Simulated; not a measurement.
## Li3Rh: an electron-density study

Space group P6_3/mmc. The cell comes from a database of computed structures, not from a measurement.

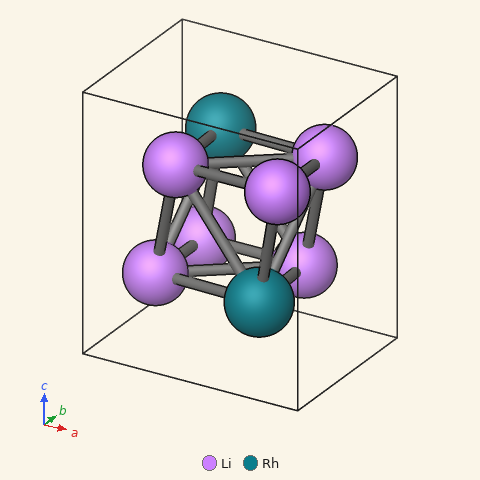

The conventional cell.

Input file:

```
crystal:
  lattice:
    - [5.2944514087, 0.0, 0.0]
    - [-2.6472257043, 4.585129419, 0.0]
    - [0.0, 0.0, 4.43693367]
  atoms:
    - { symbol: Li, position: [0.35097213, 0.17548607, 0.75] }
    - { symbol: Li, position: [0.82451393, 0.17548607, 0.75] }
    - { symbol: Li, position: [0.82451393, 0.64902787, 0.75] }
    - { symbol: Li, position: [0.64902787, 0.82451393, 0.25] }
    - { symbol: Li, position: [0.17548607, 0.82451393, 0.25] }
    - { symbol: Li, position: [0.17548607, 0.35097213, 0.25] }
    - { symbol: Rh, position: [0.66666667, 0.33333333, 0.25] }
    - { symbol: Rh, position: [0.33333333, 0.66666667, 0.75] }
basis:
  ecutwfc: 500
  fft_grid_basis: typed
kpoints:
  mp_grid: { grid: [9, 9, 8] }
hamiltonian:
  xc: r2scan
  pseudopotentials: { kind: paw }
scf:
  occupations: { method: gaussian, width: 0.05 }
output:
  forces: true
  stress: true
  eigenvalues: true
  bader: true
  write_density: true
  volumetric_format: npy
  elf: true
```

Command:

```sh
dft run input.yaml --threads 2 --pin off --max-ram 4096MiB --backend cpu --events-out ev --progress --plain --runs-dir out
```

The picture shows the conventional cell (a = 5.29 Å, b = 5.29 Å, c = 4.44 Å, α = 90.00°, β = 90.00°, γ = 120.00°).

Computed with DFT r2SCAN, scalar-relativistic, plane waves, PAW.

Core electrons are frozen (PAW), so the maps are meaningful between the atoms, not at the nuclei.

### 1. Bonding charge

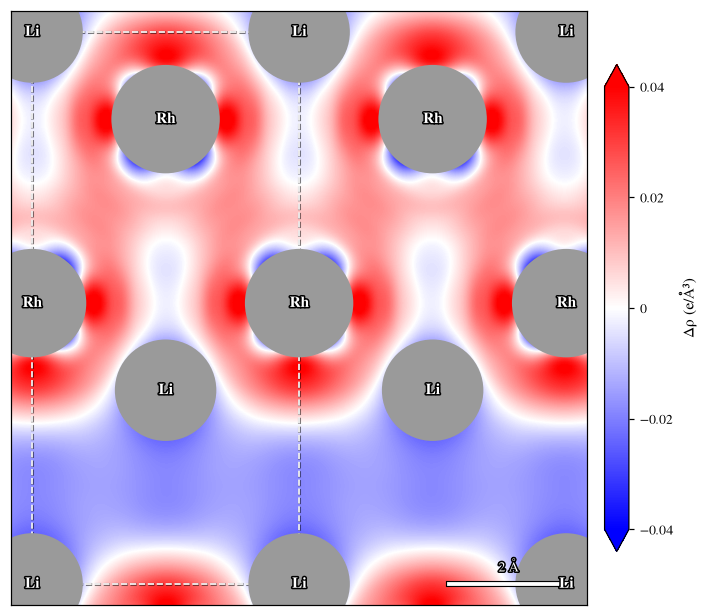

Deformation density (self-consistent density less superposed neutral spherical atoms): a map on the (110) plane of the conventional cell, with grey discs over the atomic cores. Cores are masked to 0.8 Å (Li) and 0.9 Å (Rh).

Question: Where does charge go when the atoms form this crystal?

Answer: Li–Li (2.51 Å): Δρ is about zero at the midpoint (this contact isn't in the plane drawn).
- Li–Rh (2.65 Å): Δρ is +0.019 e/Å³ at the midpoint.
- Over the whole cell, outside the masked cores, the largest gain, 0.04 e/Å³, lies 1.1 Å from a rhodium nucleus, and the largest loss lies at the edge of the masked core of Rh.
- The rearranged charge, half the integral of |Δρ|, is about 0.09 e an atom.
- Bader charges: Li +0.83 and Rh −2.49 e. Among metals such charges hang on how the charge between the atoms is shared out.

### 2. Taking out a sublattice

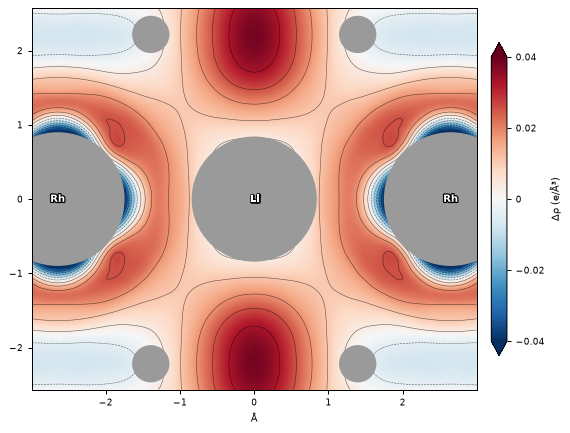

Density of the crystal less the densities of its Li sublattice and of the rest (Rh), each computed alone with the atoms in place (the rest without spin, the Li sublattice without): a map on the (100) plane of the conventional cell, with grey discs over the atomic cores. Cores are masked to 0.8 Å (Li) and 0.9 Å (Rh).

Question: Which way does charge flow, and where does it go?

Answer: Over the whole cell, outside the masked cores, the largest gain, 0.05 e/Å³, lies 1.3 Å from a rhodium nucleus and 1.6 Å from a lithium one, and the largest loss lies at the edge of the masked core of Rh. About 0.2 e is rearranged for each Li atom. By Bader's partition Li carries +0.83 e, so it gives electrons to the rest. Among metals such charges hang on how the charge between the atoms is shared out.

Question: How much energy binds the Li sublattice to the rest, with both frozen?

Answer: E(crystal) − E(Li sublattice) − E(rest) is −2.0 eV for each Li atom (negative: bound). The references are the frozen sublattices, not the elements, so this isn't a formation energy. A moment in a sublattice run without spin would make it less negative.

### 3. Change of volume

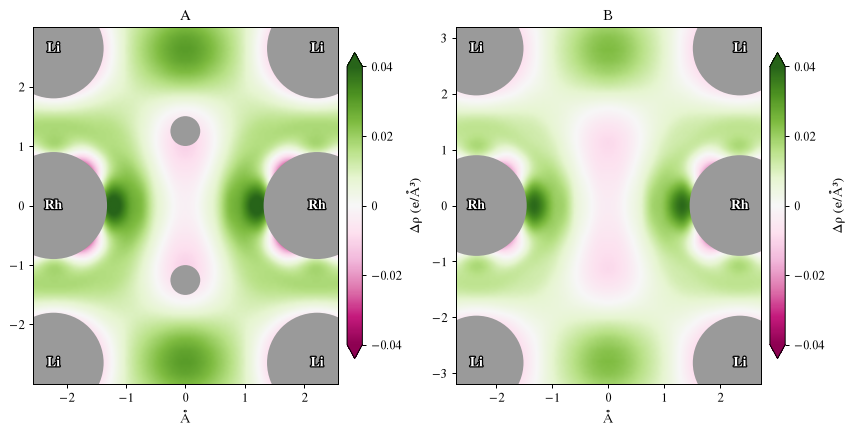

Li3Rh: deformation density on the (11̄0) plane of the conventional cell at two volumes, with the same fractional coordinates and one colour scale. Grey discs cover the cores.

Question: Which panel is the larger cell, by how much, and what changes?

Answer: B is the larger cell: B has 120 % of the volume of A.
From A to B, Li–Rh goes from 2.65 to 2.81 Å, and Δρ at its midpoint from +0.019 to +0.016 e/Å³.
The pressure is 0.0 GPa in A and −5.9 GPa in B.
The rearranged charge is 0.09 e an atom in A and 0.09 e in B.

### 4. Moving an atom

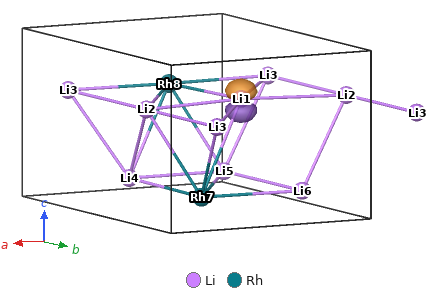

Li3Rh: one atom of the 8-atom cell (and its periodic copies) was moved a little. Density after less density before, orange at +0.6 and purple at −0.6 e/Å³, seen at an oblique angle; cell a = 5.29 Å, b = 5.29 Å, c = 4.44 Å, α = 90.00°, β = 90.00°, γ = 120.00°. The lobes lie largely inside the PAW sphere, where the density is a smoothed one.

Question: Find the displaced atom and its direction.

Answer: Li1 moved towards the orange lobe, upwards in the picture. In the run the shift was 0.10 Å along [0 0 1] in the axes of the cell drawn.

Question: What restoring force does the calculation give for this move?

Answer: The force on it changes by 0.29 eV/Å along the move, against it: a stiffness of about 2.9 eV/Å² for this sublattice shift.

### 5. Putting it together

The two pressures give a mean stiffness −ΔP/Δln V of about 32 GPa over this range, with the atoms held at their fractional positions.

Run times: 120 s (base cell), 25 s (the rest), 6.6 min (sublattice Li), 110 s (scaled cell) and 3 min (moved atom), on 2 threads of Intel(R) Xeon(R) Processor @ 2.50GHz (Skylake/Cascade Lake), with other jobs on the host.
